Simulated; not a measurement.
# Bands by layer and vacuum level of trilayer ZrSeS, part 4 of 4

How far below the vacuum do the levels of trilayer ZrSeS lie, and where along the normal do they sit?

DFT, LDA, plane-wave PAW, default files, scalar-relativistic (the session's first sound run).

So far, gap on the k-mesh (eV): step 2 (the crystal that the slab is cut from) 0.587.

## 5. With r²SCAN

This step: DFT, r2SCAN, plane-wave PAW, default files, scalar-relativistic.

The run is repeated with r²SCAN on the same cell, to see how much the levels hang on the functional.

The input, input.yaml:

```yaml
crystal:
  lattice:
    - [3.750023834, 0.0, 0.0]
    - [-1.875011917, 3.247615905, 0.0]
    - [0.0, 0.0, 30.4669296822]
  atoms:
    - { symbol: S, position: [0.3333333333, 0.6666666667, 0.7277272597] }
    - { symbol: Zr, position: [0.0, 0.0, 0.6842556384] }
    - { symbol: Se, position: [0.6666666667, 0.3333333333, 0.632606024] }
    - { symbol: S, position: [0.3333333333, 0.6666666667, 0.5475591502] }
    - { symbol: Zr, position: [0.0, 0.0, 0.5039188504] }
    - { symbol: Se, position: [0.6666666667, 0.3333333333, 0.452400638] }
    - { symbol: S, position: [0.3333333333, 0.6666666667, 0.3673105285] }
    - { symbol: Zr, position: [0.0, 0.0, 0.3236099035] }
    - { symbol: Se, position: [0.6666666667, 0.3333333333, 0.2721319253] }
kpoints:
  mp_grid: { grid: [12, 12, 1] }
scf:
  occupations: { method: fermi_dirac, width: 0.02 }
  n_extra_bands: 12
hamiltonian:
  xc: r2scan
  pseudopotentials: { kind: paw }
output:
  forces: true
  write_potential: true
  volumetric_format: []
  eigenstates:
    kpoints:
      - [0.33333333, 0.33333333, 0.0]
      - [0.31666667, 0.31666667, 0.0]
      - [0.3, 0.3, 0.0]
      - [0.28333333, 0.28333333, 0.0]
      - [0.26666667, 0.26666667, 0.0]
      - [0.25, 0.25, 0.0]
      # [... 40 more points ...]
      - [0.36666667, 0.26666667, 0.0]
      - [0.35, 0.3, 0.0]
    e_range: [-8.0, 6.0]
    unfold:
      supercell_matrix: [[1, 0, 0], [0, 1, 0], [0, 0, 1]]
      layers:
        axis: 3
        edges: [0.140842, 0.341759, 0.430633, 0.569226, 0.658431, 0.859016]
efield:
  axis: 3
  dipole_correction: true
```

Launch:

```sh
$ dft run input.yaml --threads 4 --pin off --max-ram 8192MiB --backend cpu --events-out ev --progress --plain --runs-dir out
```

Numbers of over 12 decimals in the logs are rounded to 6 here.

The program printed:

```text
[...]
Crystal: 9 atoms, lattice volume = 371.046 Å³
Basis set: ecut = 500 eV, 9351 PW (Γ), exchange–correlation on 120×120×900 points (64 copies of the dense FFT grid, shifted against one another)
Bands: 63, of which v1, the nominal top of the filled ones, is band 51 counted from 1 (50 counted from 0)
Symmetry: 6 space group operations
[...]
k-points: 19 of 144 (time reversal used)
[...]
SCF iter   1: F=—  HF=-31751.677202 eV  |F-HF|=—  |Δ(HF+E_count)|=         —  Δρ=6.82e-3  dr2=4.45e-1  dr2_τ=8.80e-2  ethr=1.77e-3  p=0.036 e·Å  D=1.76e-2 V/Å  ΔV_dip=-0.54 eV  dr2_dipole=3.96e-3  V_vac-E_F(+/−)=5.09/5.62 eV  ⟨swp⟩=6.8  Hψ=4583  notcnv=0  defer=3
[...]
SCF iter  10: F=-31751.702350 eV  HF=-31751.702350 eV  |F-HF|=2.94e-8  |Δ(HF+E_count)|=   1.56e-7  Δρ=1.82e-6  dr2=3.93e-8  dr2_τ=1.30e-9  ethr=9.80e-11  p=0.020 e·Å  D=9.82e-3 V/Å  ΔV_dip=-0.30 eV  dr2_dipole=2.39e-9  V_vac-E_F(+/−)=5.42/5.72 eV  ⟨swp⟩=19.5  Hψ=9096  notcnv=0
SCF 1 converged in 10 iterations: F = -31751.702350 eV  dr2 = 3.93e-8
[...]
SCF converged after 10 iterations
Free energy (F): -31751.702350 eV
[...]
Internal energy: -31751.702350 eV  (E = F + TS)
E sigma→0 (E₀):  -31751.702350 eV
Fermi energy:    2.629346 eV
Dipole field:    D = 0.009772 V/Å  (p = 0.020039 e·Å, saw-weighted, corrected)
Work function:   Φ+ = 5.4193 eV   Φ− = 5.7171 eV
[...]
--- Forces (eV/Å), atoms counted from 1 ---
  atom   1  S      0.00000000    -0.00000000     0.58080698
  atom   2  Zr     0.00000000    -0.00000000     0.01432408
  atom   3  Se     0.00000000     0.00000000    -0.05555150
  atom   4  S      0.00000000    -0.00000000     0.16213196
  atom   5  Zr     0.00000000    -0.00000000    -0.08059038
  atom   6  Se     0.00000000     0.00000000    -0.08291693
  atom   7  S      0.00000000    -0.00000000     0.14755507
  atom   8  Zr     0.00000000    -0.00000000    -0.16937957
  atom   9  Se    -0.00000000     0.00000000    -0.51641903
  max |Σ_I F_I| component: 3.93e-5 eV/Å
--- Band table (eV; the first three rows and the last of 19) ---
  k-point 0: bands = [... 47 lower, 1.8539, 2.0162, 2.0162, 2.1308, 3.4660, 3.4660, 3.5408, 3.5408, ... 8 higher]
  k-point 1: bands = [... 47 lower, 1.5695, 1.6428, 1.8144, 2.1424, 3.5458, 3.6300, 3.7226, 3.7234, ... 8 higher]
  k-point 2: bands = [... 47 lower, 1.2604, 1.4415, 1.5432, 1.9709, 3.5244, 3.6120, 3.7034, 4.2308, ... 8 higher]
  k-point 18: bands = [... 47 lower, 0.1178, 0.1703, 0.1968, 0.4671, 4.1191, 4.2056, 4.3020, 4.7705, ... 8 higher]
```

Run time: 74 s. Hardware: 4 threads of Arm Neoverse V2, shared host; peak memory 1.9 GiB; 4.9 min of CPU time.

This step gave:

* free energy: -31751.7023 eV
* Fermi energy: 2.629 eV
* gap on the k-mesh: 0.9640 eV
* ionisation potential, upper face: 5.905 eV
* upper vacuum level less the lowest empty level (Kohn–Sham affinity): 4.941 eV
* ionisation potential, lower face: 6.204 eV

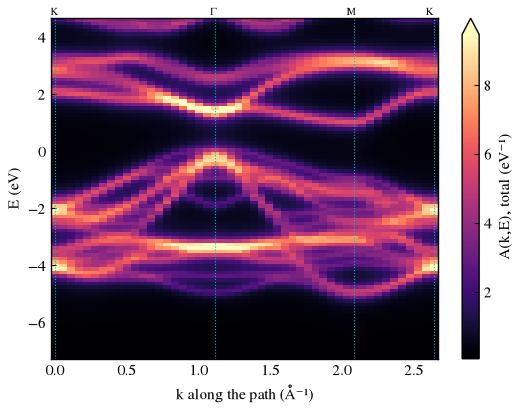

A(k,E), total over k along the path and E. Zero: valence-band maximum.

Peaks of A(k,E) at the labelled points: for each region the eleven nearest the zero at most, each over 6 % of that point's highest, and the highest may be left out; weight and spread sum the levels within three half widths or 0.3 eV, so near peaks share levels. Peaks of the spectral function, the first 40 of 93 rows:

| point | weight on | E (eV) | A (1/eV) | weight near the peak | rms spread of levels (eV) |
| --- | --- | --- | --- | --- | --- |
| K | total | -4.07 | 10.28 | 7 | 0.146 |
| K | total | -3.47 | 5.561 | 4 | 0.18 |
| K | total | -2.03 | 10.12 | 8 | 0.218 |
| K | total | 2.07 | 5.721 | 3 | 0.075 |
| K | total | 2.87 | 6.738 | 5 | 0.169 |
| K | top | -4.01 | 2.91 | 1.685 | 0.108 |
| K | top | -2.59 | 1.677 | 1.288 | 0.188 |
| K | top | -2.19 | 1.75 | 1.746 | 0.244 |
| K | top | 1.99 | 1.843 | 0.853 | 0.039 |
| K | top | 2.65 | 1.965 | 1.095 | 0.129 |
| K | top | 2.93 | 1.425 | 1.672 | 0.251 |
| K | top | 3.09 | 1.426 | 0.991 | 0.181 |
| K | middle | -4.11 | 3.304 | 2.188 | 0.14 |
| K | middle | -3.49 | 1.437 | 0.894 | 0.178 |
| K | middle | -2.45 | 1.593 | 1.294 | 0.2 |
| K | middle | -1.99 | 2.551 | 1.85 | 0.185 |
| K | middle | 2.07 | 2.013 | 0.976 | 0.056 |
| K | middle | 2.75 | 2.327 | 1.432 | 0.121 |
| K | middle | 3.31 | 1.238 | 1.011 | 0.195 |
| K | bottom | -3.79 | 1.064 | 1.491 | 0.263 |
| K | bottom | -3.43 | 2.132 | 1.259 | 0.164 |
| K | bottom | -2.03 | 2.922 | 2.015 | 0.195 |
| K | bottom | 2.15 | 1.563 | 0.713 | 0.04 |
| K | bottom | 2.89 | 2.212 | 1.571 | 0.181 |
| Γ | total | -4.93 | 2.443 | 1 | 0 |
| Γ | total | -4.37 | 2.683 | 1 | 0 |
| Γ | total | -3.37 | 11.59 | 7 | 0.12 |
| Γ | total | -1.87 | 2.494 | 1 | 0 |
| Γ | total | -0.93 | 3.077 | 1 | 0 |
| Γ | total | -0.27 | 8.924 | 7 | 0.157 |
| Γ | total | 1.41 | 11.15 | 6 | 0.064 |
| Γ | total | 2.57 | 5.013 | 3 | 0.099 |
| Γ | top | -4.93 | 0.469 | 0.174 | 0 |
| Γ | top | -4.37 | 0.881 | 0.346 | 0 |
| Γ | top | -3.43 | 3.684 | 1.97 | 0.09 |
| Γ | top | -1.87 | 0.445 | 0.171 | 0 |
| Γ | top | -0.93 | 0.699 | 0.253 | 0 |
| Γ | top | -0.33 | 1.41 | 0.928 | 0.147 |
| Γ | top | 1.33 | 3.643 | 1.721 | 0.021 |
| Γ | top | 2.45 | 1.29 | 0.664 | 0.068 |

From the valence-band maximum. The planar mean, electrostatic potential by z:

| z (Å) | planar mean, electrostatic potential (eV) |
| --- | --- |
| 0.0 | 6.05 |
| 2.5 | 6.20 |
| 5.0 | 6.20 |
| 7.5 | 2.07 |
| 10.0 | -12.5 |
| 12.5 | 4.49 |
| 15.0 | -10.3 |
| 17.5 | 2.67 |
| 20.0 | -5.14 |
| 22.5 | -3.17 |
| 25.0 | 5.90 |
| 27.5 | 5.91 |
| 30.0 | 6.01 |

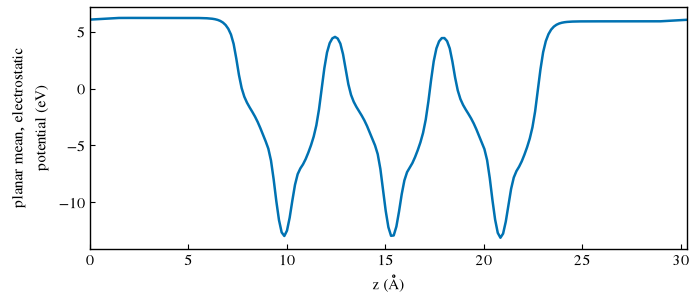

Planar mean, electrostatic potential against z.

Levels are drawn here with a half width of 0.15 eV, so heights of A(k,E) don't compare between steps with other widths.

The two runs compared:

| quantity | this run | base run | difference |
| --- | --- | --- | --- |
| ionisation potential, upper face (eV) | 5.905 | 5.8841 | 0.0209 |
| upper vacuum level less the lowest empty level (Kohn–Sham affinity) (eV) | 4.9411 | 5.2439 | -0.303 |
| gap on the k-mesh (eV) | 0.96395 | 0.64015 | 0.324 |

The two runs differ clearly in the gap on the k-mesh: 0.964 eV against 0.640 eV.

## 6. Maps in the surface zone

This step: DFT, LDA, plane-wave PAW, default files, scalar-relativistic.

Analysers record intensity over the zone at fixed energy, so the same weights are taken on a square grid of wave vectors.

input.yaml, the sections that differ from step 5:

```yaml
hamiltonian:
  xc: lda
  pseudopotentials: { kind: paw }
output:
  forces: true
  write_potential: true
  volumetric_format: []
  eigenstates:
    kpoints:
      - [0.2837982, -0.2621481, 0.0]
      - [0.3554184, -0.2979581, 0.0]
      - [0.4270386, -0.3337682, 0.0]
      - [0.4986587, -0.3695783, 0.0]
      - [-0.4297211, -0.4053884, 0.0]
      - [-0.3581009, -0.4411985, 0.0]
      # [... 113 more points ...]
      - [-0.0716202, 0.0358101, 0.0]
      - [0.0, 0.0, 0.0]
    e_range: [-3.0, 1.5]
    unfold:
      supercell_matrix: [[1, 0, 0], [0, 1, 0], [0, 0, 1]]
      layers:
        axis: 3
        edges: [0.140842, 0.341759, 0.430633, 0.569226, 0.658431, 0.859016]
# crystal, kpoints, scf, efield: as in step 5
```

The program printed:

```text
[...]
Crystal: 9 atoms, lattice volume = 371.046 Å³
Basis set: ecut = 420 eV, 7325 PW (Γ)
Bands: 63, of which v1, the nominal top of the filled ones, is band 51 counted from 1 (50 counted from 0)
Symmetry: 6 space group operations
[...]
k-points: 19 of 144 (time reversal used)
[...]
SCF iter   1: F=—  HF=-31003.651096 eV  |F-HF|=—  |Δ(HF+E_count)|=         —  Δρ=4.23e-3  dr2=1.03e-1  ethr=1.77e-3  p=0.036 e·Å  D=1.76e-2 V/Å  ΔV_dip=-0.54 eV  dr2_dipole=2.24e-3  V_vac-E_F(+/−)=5.35/5.88 eV  ⟨swp⟩=6.8  Hψ=4563  notcnv=0  defer=1
[...]
SCF iter  10: F=-31003.630396 eV  HF=-31003.630396 eV  |F-HF|=2.52e-8  |Δ(HF+E_count)|=   1.41e-8  Δρ=1.76e-6  dr2=4.92e-8  ethr=9.80e-11  p=0.013 e·Å  D=6.28e-3 V/Å  ΔV_dip=-0.19 eV  dr2_dipole=1.88e-9  V_vac-E_F(+/−)=5.56/5.75 eV  ⟨swp⟩=16.7  Hψ=9427  notcnv=0
SCF 1 converged in 10 iterations: F = -31003.630396 eV  dr2 = 4.92e-8
[...]
SCF converged after 10 iterations
Free energy (F): -31003.630396 eV
[...]
Internal energy: -31003.630396 eV  (E = F + TS)
E sigma→0 (E₀):  -31003.630396 eV
Fermi energy:    2.456948 eV
Dipole field:    D = 0.006234 V/Å  (p = 0.012784 e·Å, saw-weighted, corrected)
Work function:   Φ+ = 5.5619 eV   Φ− = 5.7518 eV
[...]
--- Forces (eV/Å), atoms counted from 1 ---
  atom   1  S      0.00000000    -0.00000000     0.09171817
  atom   2  Zr     0.00000000    -0.00000000     0.09870035
  atom   3  Se     0.00000000     0.00000000     0.02060896
  atom   4  S     -0.00000000    -0.00000000    -0.00540215
  atom   5  Zr     0.00000000    -0.00000000     0.00688940
  atom   6  Se     0.00000000     0.00000000    -0.00222970
  atom   7  S      0.00000000    -0.00000000    -0.01874194
  atom   8  Zr    -0.00000000    -0.00000000    -0.07169840
  atom   9  Se     0.00000000     0.00000000    -0.11963308
  max |Σ_I F_I| component: 2.12e-4 eV/Å
--- Band table (eV; the first three rows and the last of 19) ---
  k-point 0: bands = [... 47 lower, 1.9160, 2.0489, 2.0489, 2.1199, 3.1362, 3.1362, 3.1874, 3.1874, ... 8 higher]
  k-point 1: bands = [... 47 lower, 1.5708, 1.6771, 1.8232, 2.1335, 3.2174, 3.2846, 3.3530, 3.4092, ... 8 higher]
  k-point 2: bands = [... 47 lower, 1.2822, 1.4388, 1.5512, 1.9675, 3.1727, 3.2478, 3.3110, 3.9158, ... 8 higher]
  k-point 18: bands = [... 47 lower, 0.1822, 0.2395, 0.2854, 0.5361, 3.7333, 3.8012, 3.8705, 4.3947, ... 8 higher]
```

It took 90 s on 4 threads; peak memory 1.8 GiB.

This step gave:

- free energy: -31003.6304 eV
- Fermi energy: 2.457 eV
- gap on the k-mesh: 0.6402 eV
- ionisation potential, upper face: 5.884 eV
- upper vacuum level less the lowest empty level (Kohn–Sham affinity): 5.244 eV
- ionisation potential, lower face: 6.075 eV

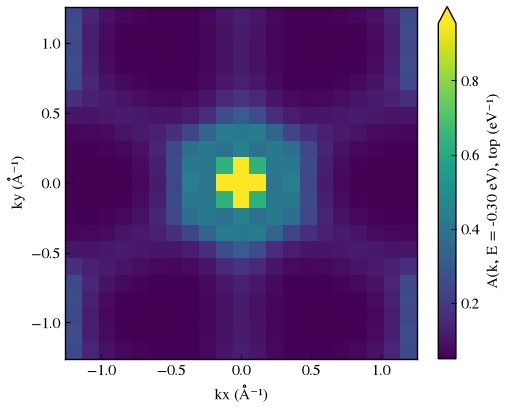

A(k, E = -0.30 eV), top over kx and ky. Zero: valence-band maximum; centre [0, 0, 0]; axes [1, 0, 0], [0, 1, 0].

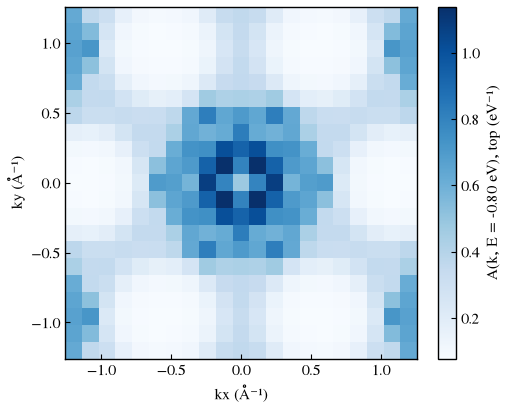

A(k, E = -0.80 eV), top over kx and ky. Zero: valence-band maximum; centre [0, 0, 0]; axes [1, 0, 0], [0, 1, 0].

Levels are drawn here with a half width of 0.2 eV, so heights of A(k,E) don't compare between steps with other widths.

In the map at -0.30 eV the intensity peaks 0.00 Å⁻¹ from the map's centre (the map runs past the first zone), and 9 % of the points pass 30 % of that peak; the grid step of 0.12 Å⁻¹ is coarse against sharp contours.

## 7. Another try

In this try the input is made faulty on purpose, to show what that does.

This step: DFT, LDA, plane-wave PAW, default files, scalar-relativistic; changed: crystal.atoms[0].spin = 2.0, scf.max_iter = 60.

The input, input.yaml:

```yaml
crystal:
  lattice:
    - [3.750023834, 0.0, 0.0]
    - [-1.875011917, 3.247615905, 0.0]
    - [0.0, 0.0, 30.4669296822]
  atoms:
    - { symbol: S, position: [0.3333333333, 0.6666666667, 0.7277272597], spin: 2.0 }
    - { symbol: Zr, position: [0.0, 0.0, 0.6842556384] }
    - { symbol: Se, position: [0.6666666667, 0.3333333333, 0.632606024] }
    - { symbol: S, position: [0.3333333333, 0.6666666667, 0.5475591502] }
    - { symbol: Zr, position: [0.0, 0.0, 0.5039188504] }
    - { symbol: Se, position: [0.6666666667, 0.3333333333, 0.452400638] }
    - { symbol: S, position: [0.3333333333, 0.6666666667, 0.3673105285] }
    - { symbol: Zr, position: [0.0, 0.0, 0.3236099035] }
    - { symbol: Se, position: [0.6666666667, 0.3333333333, 0.2721319253] }
kpoints:
  mp_grid: { grid: [12, 12, 1] }
scf:
  occupations: { method: fermi_dirac, width: 0.02 }
  n_extra_bands: 12
  max_iter: 60
hamiltonian:
  xc: lda
  pseudopotentials: { kind: paw }
output:
  forces: true
  write_potential: true
  volumetric_format: []
  dos:
    projected: true
    de: 0.05
    e_range: [-30, 12]
    method: { smearing: { sigma: 0.12, scheme: gaussian } }
efield:
  axis: 3
  dipole_correction: true
```

The program printed:

```text
Error: inconsistent input (magnetization.spin_polarized): false but per-atom `spin:`, `per_species`, `initial_magnetization`, `magnetic_field`, or `spin_locking` is set
```

Elapsed: 0.02 s, on 4 threads; peak memory 0.031 GiB.

The run ended with an error.

The program's message: “Error: inconsistent input (magnetization.spin_polarized): false but per-atom `spin:`, `per_species`, `initial_magnetization`, `magnetic_field`, or `spin_locking` is set”

The change that led to it: crystal.atoms[0].spin = 2.0.

## 8. Summary of results

```yaml
ionisation_potential: 5.88 eV (upper face; lower face 6.08 eV)
electron_affinity_kohn_sham: 5.24 eV (slab's lowest empty level against the upper vacuum)
zr_4d_centre_of_the_filled_part_above_minus_10_ev_from_the_plotted_curve_middle: -2.86 eV
```

The valence top of trilayer ZrSeS lies 5.88 eV (upper face; lower face 6.08 eV) below the vacuum and the lowest empty level 5.24 eV below the vacuum of the upper face. The gap on the path is indirect, from a point between K and Γ to M. At 21.2 eV the valence spectrum has its highest listed peaks within 10.4 eV at 1.5 eV (Se 4p), 2.3 eV (mixed, Se 4p leading) and 3.0 eV (mixed, Zr 4d leading). At 1486.7 eV the valence spectrum has its highest listed peaks within 13 eV at 1.5 eV (Se 4p), 2.2 eV (Se 4p), 3.0 eV (mixed, Se 4p leading), 3.7 eV (mixed, Se 4p leading) and 12.0 eV (mixed, S 3s leading), and the deeper Zr 4p line at 27.3 eV is higher still (without the spin–orbit splitting that a measurement shows). The shell named is the one with most of the intensity, cross sections included, not always the one with most states there. In the main run, from 1486.7 eV towards hard X-rays the Se 4s share grows by 16 points, as its cross section falls more slowly with photon energy than those of the shells it gains on. With r²SCAN, the ionisation potential moves from 5.88 to 5.91 eV. The structure comes from a computed Materials Project entry, not from a measurement. The in-plane lattice is the parent's, not this functional's own, and band edges are sensitive to such strain. The affinity uses the Kohn–Sham gap, which is too small, so the true affinity is lower and the true ionisation potential usually higher.

[Logs are printed without paths, hosts, clocks, repeated set-up lines and the standing remarks that a program may print on its own settings, such as how far it seeks lower states.]

[Hosts, paths, dates, database ids (printed as entryN), source tags and the programs' standing remarks are cut or masked in the printed files.]

[Maps of the electrostatic potential energy from the program leave out the sawtooth potential of an applied field or a dipole correction, so their vacuum need not be flat; work functions include it.]
